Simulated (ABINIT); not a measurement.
# TlBr (Pm-3m): G0W0 with ABINIT, start to end, part 2 of 2

Aim: the G0W0 gap of TlBr (Pm-3m) on PBE, step by step.

ABINIT 10.8.3; PBE and many-body steps on it, plane waves. Known limits of the many-body steps: not at the basis limit; no spin-orbit coupling; coarse k mesh.

So far. Step 2 (Ground state): The gap is direct, at (0.500, 0.000, 0.000). Step 3 (Bands along the symmetry lines): The gap is 1.863 eV, as in the run before at this level.

## 4. Empty states on the mesh, 4×4×4 mesh, 234 bands

Level of this step: DFT, PBE, plane waves, norm-conserving pseudopotentials (ABINIT).

The sums over transitions need many empty states on a uniform mesh; this step solves for them.

Contents of run.abi:

```
acell 3*1.0 Angstrom
rprim 
  3.980000000000 0.000000000000 0.000000000000
  0.000000000000 3.980000000000 0.000000000000
  0.000000000000 0.000000000000 3.980000000000
ntypat 2
znucl 81 35
natom 2
typat 1 2
xred 
  0.000000000000 0.000000000000 0.000000000000
  0.500000000000 0.500000000000 0.500000000000
pp_dirpath "pseudos"
pseudos "Tl.upf, Br.upf"
ecut 34
ngkpt 4 4 4
nshiftk 1
shiftk 0 0 0
kptopt 1
chksymbreak 0
irdden 1
istwfk *1
nband 234
prtvol 0
optdriver 6
gwr_task "HDIAGO"
paral_kgb 0
occopt 1
indata_prefix "in"
outdata_prefix "out"
tmpdata_prefix "tmp"
```

Run with:

```console
OMP_NUM_THREADS=1 mpirun -n 8 abinit run.abi > log
```

Numbers of over 12 decimals in the logs are rounded to 6 here.

Log:

```text
[banner, memory and clock lines left out]
.Version 10.8.3 of ABINIT. v10.8.2 released Aug 2026.

 Symmetries : space group Pm -3 m (#221); Bravais cP (primitive cubic)
[... echo of the input left out ...]
== DATASET  1 ==================================================================
-   mpi_nproc: 8, omp_nthreads: 1 (-1 if OMP is not activated)

--- !DatasetInfo
iteration_state: {dtset: 1, }
dimensions: {natom: 2, nkpt: 10, mband: 234, nsppol: 1, nspinor: 1, nspden: 1, mpw: 4068, }
cutoff_energies: {ecut:  34.0, pawecutdg:  -1.0, }
electrons: {nelect:   3.80000000E+01, charge:   0.00000000E+00, occopt:   1.00000000E+00, tsmear:   1.00000000E-02, }

.Using double precision arithmetic; gwpc =  8

- Reading GS density from: in_DEN

--- Pseudopotential description ------------------------------------------------
- Tl Generated using ONCVPSP code by D. R. Hamann
- 81.00000  21.00000  220201                  znucl, zion, pspdat
12 -101130 3 -1 2026                          pspcod,pspxc,lmax,lloc,mmax
     nproj     2     2     2     1
  pspatm : epsatm=   25.91746799
         --- l  ekb(1:nproj) -->
             0   15.652818    1.765788
             1    7.550351    1.235040
             2    3.870454    0.539641
             3    7.670230
 pspatm: atomic psp has been read  and splines computed

- Br Generated using ONCVPSP code by D. R. Hamann
- 35.00000  17.00000  171031                  znucl, zion, pspdat
12 -101130 2 -1 1098                          pspcod,pspxc,lmax,lloc,mmax
     nproj     2     2     2     0
  pspatm : epsatm=   32.00824270
         --- l  ekb(1:nproj) -->
             0    8.479780    0.885943
             1    5.489786    0.992404
             2   -9.090900   -4.055053
 pspatm: atomic psp has been read  and splines computed

   2.20117701E+03                                ecore*ucvol(ha*bohr**3)

 Total charge density [el/Bohr^3]
)     Maximum=    2.4070E+00  at reduced coord.    0.5250    0.5500    0.5750
)     Minimum=    7.9497E-04  at reduced coord.    0.5000    0.5000    0.5000
   Integrated=    3.8000E+01

 === KS gaps after direct diagonalization ===
 Direct band gap semiconductor
 Fundamental gap:     1.862 (eV)
   VBM:     3.826 (eV) at k: [ 5.0000E-01,  0.0000E+00,  0.0000E+00]
   CBM:     5.688 (eV) at k: [ 5.0000E-01,  0.0000E+00,  0.0000E+00]
 Direct gap:         1.862 (eV) at k: [ 5.0000E-01,  0.0000E+00,  0.0000E+00]

== END DATASET(S) ==============================================================

 -outvars: echo values of variables after computation  --------
           etotal      0.0000000000E+00
            nband         234
             nkpt          10
          spgroup         221
 [... the other variables as echoed above ...]

 Calculation completed.
```

The job ended after 1.7 min (8 MPI ranks of Intel Xeon Platinum 8175M at 2.50GHz (Skylake/Cascade Lake), shared host; peak memory 7.5 GiB; 13 min of CPU time).

Numbers from this step:

* gap: 1.862 eV
* k of the valence top: 0.5, 0, 0
* k of the conduction bottom: 0.5, 0, 0
* least direct gap: 1.862 eV
* k points computed: 10
* lowest point of the top converged band, above the valence top: 118.9019 eV

On this mesh the gap is 1.862 eV.

## 5. Screening, 4×4×4 mesh, 226 bands, screening to 190.5 eV

The RPA dielectric matrix is built and inverted for each q.

This step: RPA screening on PBE, plane waves, norm-conserving pseudopotentials.

run.abi: that of step 4 with these lines changed.

```diff
@@ -20,10 +20,11 @@
 chksymbreak 0
-irdden 1
 istwfk *1
-nband 234
-prtvol 0
-optdriver 6
-gwr_task "HDIAGO"
-paral_kgb 0
 occopt 1
+irdwfk 1
+optdriver 3
+nband 226
+ecuteps 7
+inclvkb 2
+awtr 1
+symchi 1
 indata_prefix "in"
```

Log:

```text
.Version 10.8.3 of ABINIT. v10.8.2 released Aug 2026.

 Symmetries : space group Pm -3 m (#221); Bravais cP (primitive cubic)
[... echo of the input left out ...]
== DATASET  1 ==================================================================
-   mpi_nproc: 8, omp_nthreads: 1 (-1 if OMP is not activated)

--- !DatasetInfo
iteration_state: {dtset: 1, }
dimensions: {natom: 2, nkpt: 10, mband: 226, nsppol: 1, nspinor: 1, nspden: 1, mpw: 4068, }
cutoff_energies: {ecut:  34.0, pawecutdg:  -1.0, }
electrons: {nelect:   3.80000000E+01, charge:   0.00000000E+00, occopt:   1.00000000E+00, tsmear:   1.00000000E-02, }

 SCREENING: Calculation of the susceptibility and dielectric matrices

 Based on a program developped by R.W. Godby, V. Olevano, G. Onida, and L. Reining.
 Incorporated in ABINIT by V. Olevano, G.-M. Rignanese, and M. Torrent.
.Using double precision arithmetic ; gwpc =  8

[... cell and pseudopotentials left out ...]
--------------------------------------------------------------------------------

 ==== K-mesh for the wavefunctions ====
 Number of points in the irreducible wedge :    10
[... list of points left out ...]
 Together with 48 symmetry operations and time-reversal symmetry
 yields    64 points in the full Brillouin Zone.

 ==== Q-mesh for the screening function ====
 Number of points in the irreducible wedge :    10
[... list of points left out ...]
 Together with 48 symmetry operations and time-reversal symmetry
 yields    64 points in the full Brillouin Zone.

 setmesh: FFT mesh size selected  =    30x   30x   30
          total number of points  =        27000

 vcoul_init : cutoff-mode = AUXILIARY_FUNCTION
 q-points for optical limit:   1
     1)      0.000010    0.000020    0.000030

- screening: taking advantage of time-reversal symmetry
- Maximum band index for partially occupied states nbvw = 19
- Remaining bands to be divided among processors   nbcw = 207
- Number of bands treated by each node ~25

 Number of electrons calculated from density =   38.0000; Expected =   38.0000
 average of density, n =  0.089318
 r_s =    1.3878
 omega_plasma =   28.8287 [eV]

 calculating chi0 at frequencies [eV] :
  1    0.000000E+00    0.000000E+00
  2    0.000000E+00    2.882866E+01

--------------------------------------------------------------------------------
  q-point number  1        q = ( 0.000000, 0.000000, 0.000000) [r.l.u.]
--------------------------------------------------------------------------------
[... chi0 elements left out ...]
 For q-point:  0.000010 0.000020 0.000030
  dielectric constant =   6.5245
  dielectric constant without local fields =   7.5495

  Average fulfillment of the sum rule on Im[epsilon] for q-point    1 :     84.70  [%]
[... wings left out ...]
  q-point number  2        q = ( 0.250000, 0.000000, 0.000000) [r.l.u.]
--------------------------------------------------------------------------------
[... chi0 elements left out ...]
  Average fulfillment of the sum rule on Im[epsilon] for q-point    2 :     96.17  [%]

 [... 8 further q-points ...]
```

Elapsed: 2.3 min, on 8 MPI ranks; peak memory 2.6 GiB.

Numbers from this step:

```
ε∞ with local fields, on this mesh, along the program's q direction : 6.524
the same without local fields                                       : 7.550
plasma frequency                                                    : 28.83 eV
plane waves in the screening matrix                                 : 389
```

Local fields lower ε∞ by 14 %. On a Γ-centred mesh this coarse the value itself is usually too large, while a short band sum pulls it down.

## 6. Self-energy, 4×4×4 mesh, 226 bands, screening to 190.5 eV

The self-energy is evaluated for the states that the input lists, and the levels follow from it, in one-shot runs by the linearised quasiparticle equation.

This step: G0W0 on PBE, plane waves, norm-conserving pseudopotentials.

run.abi: that of step 5 with these lines changed.

```diff
@@ -23,8 +23,17 @@
 irdwfk 1
-optdriver 3
+optdriver 4
 nband 226
+gwcalctyp 0
+ecutsigx 34
+symsigma 1
+nkptgw 2
+kptgw 
+  0.5000000000 0.0000000000 0.0000000000
+  0.0000000000 0.0000000000 0.0000000000
+bdgw 
+  17 22
+  17 21
 ecuteps 7
-inclvkb 2
-awtr 1
-symchi 1
+irdscr 1
+ppmodel 1
 indata_prefix "in"
```

Log:

```text
.Version 10.8.3 of ABINIT. v10.8.2 released Aug 2026.

 Symmetries : space group Pm -3 m (#221); Bravais cP (primitive cubic)
[... echo of the input left out ...]
== DATASET  1 ==================================================================
-   mpi_nproc: 8, omp_nthreads: 1 (-1 if OMP is not activated)

--- !DatasetInfo
iteration_state: {dtset: 1, }
dimensions: {natom: 2, nkpt: 10, mband: 226, nsppol: 1, nspinor: 1, nspden: 1, mpw: 4068, }
cutoff_energies: {ecut:  34.0, pawecutdg:  -1.0, }
electrons: {nelect:   3.80000000E+01, charge:   0.00000000E+00, occopt:   1.00000000E+00, tsmear:   1.00000000E-02, }

 SIGMA: Calculation of the GW corrections

 Based on a program developped by R.W. Godby, V. Olevano, G. Onida, and L. Reining.
 Incorporated in ABINIT by V. Olevano, G.-M. Rignanese, and M. Torrent.
.Using double precision arithmetic ; gwpc =  8

[... cell and pseudopotentials left out ...]
--------------------------------------------------------------------------------

 ==== K-mesh for the wavefunctions ====
 Number of points in the irreducible wedge :    10
[... list of points left out ...]
 Together with 48 symmetry operations and time-reversal symmetry
 yields    64 points in the full Brillouin Zone.

 ==== Q-mesh for screening function ====
 Number of points in the irreducible wedge :    10
[... list of points left out ...]
 Together with 48 symmetry operations and time-reversal symmetry
 yields    64 points in the full Brillouin Zone.

 vcoul_init : cutoff-mode = AUXILIARY_FUNCTION
 q-points for optical limit:   1
     1)      0.000010    0.000020    0.000030
 setmesh: FFT mesh size selected  =    40x   40x   40
          total number of points  =        64000

 Number of electrons calculated from density =   38.0000; Expected =   38.0000
 average of density, n =  0.089318
 r_s =    1.3878
 omega_plasma =   28.8287 [eV]

 === KS Band Gaps ===
  >>>> For spin  1
   Minimum direct gap =   1.8625 [eV], located at k-point      :   0.5000  0.0000  0.0000
   Fundamental gap    =   1.8625 [eV], Top of valence bands at :   0.5000  0.0000  0.0000
                                       Bottom of conduction at :   0.5000  0.0000  0.0000
 SIGMA fundamental parameters:
 PLASMON POLE MODEL  1
 number of plane-waves for SigmaX                 3959
 number of plane-waves for SigmaC and W            389
 number of plane-waves for wavefunctions          3959
 number of bands                                   226
 number of independent spin polarizations            1
 number of spinorial components                      1
 number of k-points in IBZ                          10
 number of q-points in IBZ                          10
 number of symmetry operations                      48
 number of k-points in BZ                           64
 number of q-points in BZ                           64
 number of frequencies for dSigma/dE                 9
 frequency step for dSigma/dE [eV]                0.25
 number of omega for Sigma on real axis              0
 max omega for Sigma on real axis  [eV]           0.00
 zcut for avoiding poles [eV]                     0.10

 EPSILON^-1 parameters (SCR file):
 dimension of the eps^-1 matrix on file            389
 dimension of the eps^-1 matrix used               389
 number of plane-waves for wavefunctions          3959
 number of bands                                   226
 number of q-points in IBZ                          10
 number of frequencies                               2
 number of real frequencies                          1
 number of imag frequencies                          1

 matrix elements of self-energy operator (all in [eV])

 Perturbative Calculation

--- !SelfEnergy_ee
iteration_state: {dtset: 1, }
kpoint     : [   0.500,    0.000,    0.000, ]
spin       : 1
KS_gap     :    1.862
QP_gap     :    3.493
Delta_QP_KS:    1.630
data: !SigmaeeData |
     Band     E0 <VxcDFT>   SigX SigC(E0)      Z dSigC/dE  Sig(E)    E-E0       E
       17   3.024 -14.779 -19.802   2.613   0.795  -0.258 -16.695  -1.916   1.108
       18   3.024 -14.779 -19.802   2.613   0.795  -0.258 -16.695  -1.916   1.108
       19   3.826 -14.940 -18.381   1.476   0.807  -0.239 -16.526  -1.586   2.240
       20   5.688  -9.447  -6.169  -3.226   0.832  -0.202  -9.403   0.044   5.733
       21   9.598 -10.016  -5.523  -3.939   0.824  -0.214  -9.559   0.457  10.054
       22   9.598 -10.016  -5.523  -3.939   0.824  -0.214  -9.559   0.457  10.054

--- !SelfEnergy_ee
iteration_state: {dtset: 1, }
kpoint     : [   0.000,    0.000,    0.000, ]
spin       : 1
KS_gap     :    8.321
QP_gap     :   10.377
Delta_QP_KS:    2.056
data: !SigmaeeData |
     Band     E0 <VxcDFT>   SigX SigC(E0)      Z dSigC/dE  Sig(E)    E-E0       E
       17   2.525 -13.885 -18.874   2.635   0.793  -0.260 -15.753  -1.867   0.657
       18   2.525 -13.885 -18.874   2.635   0.793  -0.260 -15.753  -1.867   0.657
       19   2.525 -13.885 -18.874   2.635   0.793  -0.260 -15.753  -1.867   0.657
       20  10.846  -8.544  -4.214  -4.102   0.827  -0.209  -8.355   0.189  11.034
       21  10.846  -8.544  -4.214  -4.102   0.827  -0.209  -8.355   0.189  11.034

== END DATASET(S) ==============================================================
================================================================================

 -outvars: echo values of variables after computation  --------
           etotal      0.0000000000E+00
            nband         226
             nkpt          10
          spgroup         221
 [... the other variables as echoed above ...]

 Calculation completed.
```

The job ended after 44 s (8 MPI ranks; peak memory 2.7 GiB).

This step gave:

```
G0W0 gap on the points computed              : 3.493 eV
starting gap on the mesh                     : 1.862 eV
k of the valence top                         : 0.5, 0, 0
k of the conduction bottom                   : 0.5, 0, 0
Z at the valence top                         : 0.807
Z at the conduction bottom                   : 0.832
least direct G0W0 gap on the computed points : 3.493 eV
```

The gap on the mesh goes from 1.86 eV to 3.49 eV, a correction of +1.63 eV.

Limits: finite bands, cutoff and mesh; no spin-orbit coupling; coarse k mesh. v1 is the top filled band, c1 the lowest empty one. Levels before and after the correction, in eV, zero at the valence-band top of each column:

```
           conduction bottom  valence top
Kohn-Sham               1.86         0.00
     G0W0               3.49         0.00
```

```
                     level  energy (eV)
Kohn-Sham  (0.5 0 0) v3-v2       -0.802
Kohn-Sham     (0.5 0 0) v1        0.000
Kohn-Sham     (0.5 0 0) c1        1.862
Kohn-Sham  (0.5 0 0) c2-c3        5.772
     G0W0  (0.5 0 0) v3-v2       -1.132
     G0W0     (0.5 0 0) v1        0.000
     G0W0     (0.5 0 0) c1        3.493
     G0W0  (0.5 0 0) c2-c3        7.814
```

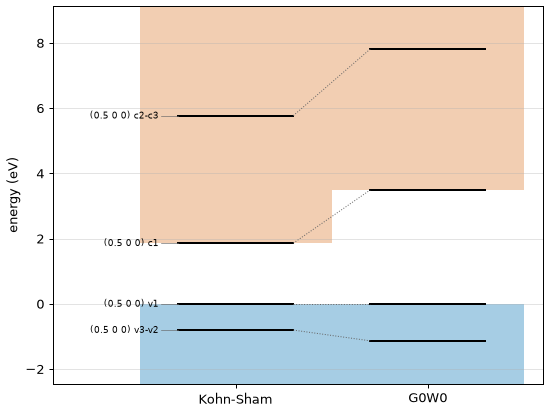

Levels before and after the correction. Shaded: valence and conduction bands.

## 7. Where the time went

Times are wall times on 8 MPI ranks of Intel Xeon Platinum 8175M at 2.50GHz (Skylake/Cascade Lake), shared host, good to a factor of about two.

```
                          step     time  share  memory (GiB)
                  ground state     17 s    5 %          0.63
bands along the symmetry lines     18 s    6 %          0.61
      empty states on the mesh  1.7 min   32 %           7.5
                     screening  2.3 min   43 %           2.6
                   self-energy     44 s   14 %           2.7
```

## 8. Results

| Property | Result |
| --- | --- |
| PBE gap | 1.86 eV, direct |
| G0W0 gap on the mesh | 3.49 eV |
| GW settings | 4×4×4 mesh, 226 bands, screening to 190.5 eV, Godby-Needs plasmon pole |
| known limits | not at the basis limit; no spin-orbit coupling; coarse k mesh |

G0W0 moves the gap on the mesh from 1.86 eV to 3.49 eV (+1.63 eV), with Z of 0.81 and 0.83 at the edges. Local fields lower the RPA ε∞ on this mesh from 7.55 to 6.52; a Γ-centred mesh this coarse tends to raise both, most where the direct gap is narrow, while a short band sum lowers them. Only 2 of the mesh's irreducible points were corrected, so a valley elsewhere could overtake. Bands and cutoff are finite, so the gap is not at the basis limit. The miss can reach some tenths of an eV and take either sign; the mesh is an error of its own. In the G0W0 run levels were corrected at 2 k points alone, so a gap called «on the mesh» is the least over those, and an edge elsewhere would be missed. The 4×4×4 mesh is coarse for this cell, which bears on the long-range parts of exchange and screening. Where an edge is built on 6p states of lead, bismuth or thallium, scalar-relativistic gaps usually stand too wide, by a few tenths to over one eV. The many-body steps are scalar-relativistic: spin-orbit coupling is not in them.

[Paths, hosts, dates, memory and timing lines, banners, echoed tables and standing remarks are left out of the program output.]

[Logs are printed without paths, hosts, clocks, repeated set-up lines and the standing remarks that a program may print on its own settings, such as how far it seeks lower states.]

[Runs of the session that timed out or met a known fault of the program may be left out.]

[Hosts, paths, dates, database ids (printed as entryN), source tags and the programs' standing remarks are cut or masked in the printed files.]

[G0W0 gaps are taken among the corrected bands and points alone; a level outside them can change the order at an edge.]

[Where the unnamed code stands beside ABINIT at settings called matched, ABINIT's density can come from a denser mesh and the files from another edition; pairs whose starting gaps differed by over 0.03 eV were left out, so agreement reads better than it is.]
